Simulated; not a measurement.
**Sr2RhH4: single-point calculation**

System: Sr2RhH4 (7 atoms in the cell).
Method: DFT, PBE, plane waves, PAW, no spin polarisation.

The structure derives from a Materials Project entry.

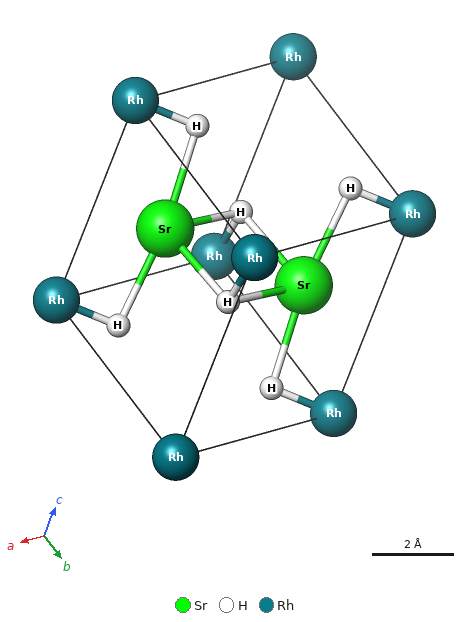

**Figure 1.** The structure (ball-and-stick view of the cell of the calculation, seen at an oblique angle).

**Input file**
```yaml
crystal:
  lattice:
    - [-2.6842689866, 2.6842689866, 3.7961599015]
    - [2.6842689866, -2.6842689866, 3.7961599015]
    - [2.6842689866, 2.6842689866, -3.7961599015]
  atoms:
    - { symbol: Sr, position: [0.7474802889, 0.2474802889, 0.5] }
    - { symbol: Sr, position: [0.2474802889, 0.7474802889, 0.5] }
    - { symbol: H, position: [0.7738783093, 0.2212727412, 0.0] }
    - { symbol: H, position: [0.2212727412, 0.2212727412, 0.4473944318] }
    - { symbol: H, position: [0.7738783093, 0.7738783093, 0.5526055682] }
    - { symbol: H, position: [0.2212727412, 0.7738783093, 0.0] }
    - { symbol: Rh, position: [-0.0023635789, -0.0023635789, 0.0] }
  symmetry: { detect: false }
basis:
  ecutwfc: 420
kpoints:
  mp_grid: { grid: [8, 8, 8] }
hamiltonian:
  xc: pbe
scf:
  occupations: { method: gaussian, width: 0.1 }
  mixing: { preconditioner: none }
output:
  forces: true
  eigenvalues: true
  stress: true
```

Machine: 2 threads of Intel Xeon (Sapphire Rapids), 16 GiB of memory available, shared host.

Launched with:
```bash
dft run input.yaml --threads 2 --pin off --max-ram 5120MiB --backend cpu --events-out ev --progress --plain --runs-dir out
```

**What the program printed**
```
Engine: dft, x86_64-unknown-linux-gnu
Pseudopotentials: kind: paw
Pseudopotential: Sr, paw, valence charge 10, recommended cutoff 420 eV (normal), Sr.paw
Pseudopotential: H, paw, valence charge 1, recommended cutoff 420 eV (normal), H.paw
Pseudopotential: Rh, paw, valence charge 17, recommended cutoff 420 eV (normal), Rh.paw
Functional definition: PBE
  parameter kappa = 0.804
  parameter beta = 0.06672455060314922
  exchange = pbe_x(kappa = kappa, mu = beta*pi^2/3)
  correlation = pbe_c(beta = beta)
Crystal: 7 atoms, lattice volume = 109.410 Å³
Basis set: ecut = 420 eV, 2109 PW (Γ), exchange–correlation on 72×72×72 points (8 copies of the dense FFT grid, shifted against one another)
Bands: 28, of which v1, the nominal top of the filled ones, is band 21 counted from 1 (20 counted from 0)
Symmetry: 1 space group operations
k-points: 260 of 512 (time reversal used)
Non-local potential: Sr, projectors of the file, l = 0: 3, l = 1: 2, l = 2: 2
Non-local potential: H, projectors of the file, l = 0: 2, l = 1: 1
Non-local potential: Rh, projectors of the file, l = 0: 3, l = 1: 2, l = 2: 2, l = 3: 1
PAW form: soft (Blöchl's): semilocal exchange-correlation on the pseudo side does not see the compensation charge
PAW one-centre angular grid: Sr, 110 points (default); XC on 64 Gauss nodes
PAW one-centre angular grid: H, 110 points (default); XC on 64 Gauss nodes
PAW one-centre angular grid: Rh, 590 points (default); XC on 64 Gauss nodes
Initial density: superposition of atomic densities (neutral atoms: chi_scale 0, normalization atom), corrected by the library's trained network
Initial wavefunctions: pseudopotential atomic-orbital guess
Functional: x = pbe(κ = 0.804, μ = 0.2195149727645171), c = pbe(β = 0.06672455060314922)
SCF iter   1: F=—  HF=-13558.629401 eV  |F-HF|=—  |Δ(HF+E_count)|=         —  Δρ=6.80e-3  dr2=4.80e-2  ethr=1.77e-3  ⟨swp⟩=9.2  Hψ=43462  notcnv=0
SCF iter   2: F=—  HF=-13558.635393 eV  |F-HF|=—  |Δ(HF+E_count)|=   5.99e-3  Δρ=7.20e-3  dr2=8.84e-2  ethr=1.17e-4  ⟨swp⟩=2.0  Hψ=13640  notcnv=0  defer=332
SCF iter   3: F=—  HF=-13558.626323 eV  |F-HF|=—  |Δ(HF+E_count)|=   9.07e-3  Δρ=3.91e-3  dr2=2.76e-2  ethr=1.17e-4  ⟨swp⟩=2.0  Hψ=10550  notcnv=0  defer=332
SCF iter   4: F=—  HF=-13558.623031 eV  |F-HF|=—  |Δ(HF+E_count)|=   3.29e-3  Δρ=1.20e-3  dr2=2.29e-3  ethr=6.74e-5  ⟨swp⟩=1.8  Hψ=7875  notcnv=0  defer=265
SCF iter   5: F=—  HF=-13558.622818 eV  |F-HF|=—  |Δ(HF+E_count)|=   2.13e-4  Δρ=3.06e-4  dr2=1.72e-4  ethr=5.58e-6  ⟨swp⟩=1.7  Hψ=8187  notcnv=0  defer=164
SCF iter   6: F=—  HF=-13558.622806 eV  |F-HF|=—  |Δ(HF+E_count)|=   1.26e-5  Δρ=4.43e-5  dr2=3.71e-6  ethr=4.21e-7  ⟨swp⟩=1.9  Hψ=7934  notcnv=0  defer=136
SCF iter   7: F=—  HF=-13558.622793 eV  |F-HF|=—  |Δ(HF+E_count)|=   1.21e-5  Δρ=7.28e-6  dr2=8.18e-8  ethr=2.44e-10  ⟨swp⟩=9.7  Hψ=41249  notcnv=0
SCF iter   8: F=-13558.622793 eV  HF=-13558.622793 eV  |F-HF|=4.80e-10  |Δ(HF+E_count)|=   6.38e-9  Δρ=7.98e-7  dr2=7.02e-10  ethr=1.99e-10  ⟨swp⟩=3.0  Hψ=25095  notcnv=0
SCF 1 converged in 8 iterations: F = -13558.622793 eV  dr2 = 7.02e-10
  greatest PAW one-centre occupation: 1.000 electrons in one spin orbital (limit 2), on the Rh atom at site 6 (counted from 0), in its partial waves of l = 0
SCF converged after 8 iterations
Free energy (F): -13558.622793 eV
Harris-Foulkes:  -13558.622793 eV  (|F-HF|=4.80e-10)
Internal energy: -13558.613268 eV  (E = F + TS)
E sigma→0 (E₀):  -13558.618031 eV
Entropy (-TS):   -0.009525 eV (-1.361 meV/atom)
Fermi energy:    8.545731 eV
--- Per-component energies (eV) ---
  E_band       = -514.424420
  E_kinetic    = 1119.186908
  E_local      = -4467.136547  (includes V_loc(G=0)·N_el)
  E_nonlocal   = 763.402008
  E_hartree    = 1537.978225
  E_xc         = -605.685156
  E_vxc        = -650.676255  (∫ρ·V_xc dr)
  E_paw        = -8978.259809  (= ΣΔE_a)
  E_vpaw       = -355.153110  (= ΣTr[D̂ρ^β])
  E_aug_tail   = -0.003628  (compensation charges beyond the density's cutoff)
  E_ewald      = -2928.095270
  E_smearing   = -0.009525  (= −TS)
  E_closure    = -0.000000  (closes the sum)
  Σ components = -13558.622793   (vs F -13558.622793, Δ=0.00e0)
--- Forces (eV/Å), atoms counted from 1 ---
  atom   1  Sr    -0.00000303     0.00000382     0.00249512
  atom   2  Sr    -0.00000206     0.00000281     0.00249873
  atom   3  H     -0.00035380     0.00035309     0.00003394
  atom   4  H     -0.00035038    -0.00035118     0.00003375
  atom   5  H      0.00035233     0.00035046     0.00003414
  atom   6  H      0.00034903    -0.00034867     0.00003395
  atom   7  Rh    -0.00000106     0.00000138    -0.00512519
  max |Σ_I F_I| component: 1.17e-5 eV/Å
--- Stress (GPa, compression-positive) ---
       -0.024349       0.000000       0.000000
        0.000000      -0.024351       0.000000
        0.000000       0.000000      -0.083897
  P = ⅓ Tr σ = -0.0442 GPa (-0.442 kbar)
--- Band table (eV; the first three rows and the last of 260) ---
  k-point 0: bands = ["-70.2005", "-38.2927", "-38.2927", "-37.7697", "-27.5315", "-27.4630", "-9.6887", "-9.6727", "-9.6727", "-9.4231", "-9.4130", "-9.4130", "0.7147", "2.2708", "4.0043", "4.0043", "5.6450", "5.6685", "6.0508", "6.0508", "8.6702", "9.6916", "10.1717", "11.4694", "13.8346", "13.9401", "13.9401", "14.4330"]
  k-point 1: bands = ["-70.2005", "-38.2928", "-38.2927", "-37.7697", "-27.5279", "-27.4662", "-9.6974", "-9.6781", "-9.6269", "-9.4715", "-9.4188", "-9.4090", "0.8634", "2.2399", "3.8855", "4.0967", "5.6411", "5.8098", "6.0037", "6.0426", "8.8354", "9.6321", "10.1625", "11.8167", "12.9749", "13.1390", "13.2755", "13.4771"]
  k-point 2: bands = ["-70.2005", "-38.2928", "-38.2928", "-37.7697", "-27.5194", "-27.4740", "-9.7183", "-9.6909", "-9.6088", "-9.5142", "-9.4082", "-9.3993", "1.2541", "2.1492", "3.6709", "4.3318", "5.6283", "5.8719", "6.0275", "6.0963", "9.2115", "9.2700", "10.0584", "11.5545", "12.2043", "12.4167", "12.7994", "13.2038"]
  k-point 259: bands = ["-70.2005", "-38.2927", "-38.2927", "-37.7699", "-27.5066", "-27.4853", "-9.8374", "-9.7325", "-9.7325", "-9.3821", "-9.3821", "-9.3572", "1.8969", "2.5292", "4.7255", "4.7255", "5.2173", "5.9857", "5.9857", "6.0520", "6.8121", "8.6185", "9.8516", "10.1828", "11.2403", "11.2403", "11.8889", "12.7287"]
```

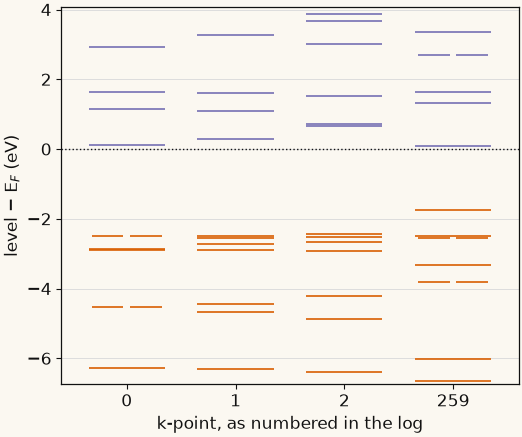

**Figure 2.** Kohn–Sham levels near the Fermi level (dotted) at the few k-points that the log prints; levels within 0.02 eV of each other stand side by side. The system is metallic on the full mesh.

**Key numbers**

| quantity | value |
| --- | --- |
| outcome | converged |
| space group (tolerance 0.01 Å) | I4/mmm (139) |
| electrons treated | 41 |
| free energy | −13558.6228 eV |
| Fermi energy | 8.546 eV |
| gap on the k-point mesh | none (metallic) |
| pressure | −0.04 GPa |
| largest force (length of the vector) | 0.005 eV/Å |
| wall time | 24 s (CPU time 48 s) |
| peak memory | 0.86 GiB |

**Notes**

Settings chosen away from the usual ones: scf.mixing.preconditioner set to none; crystal.symmetry set to {"detect": false}.
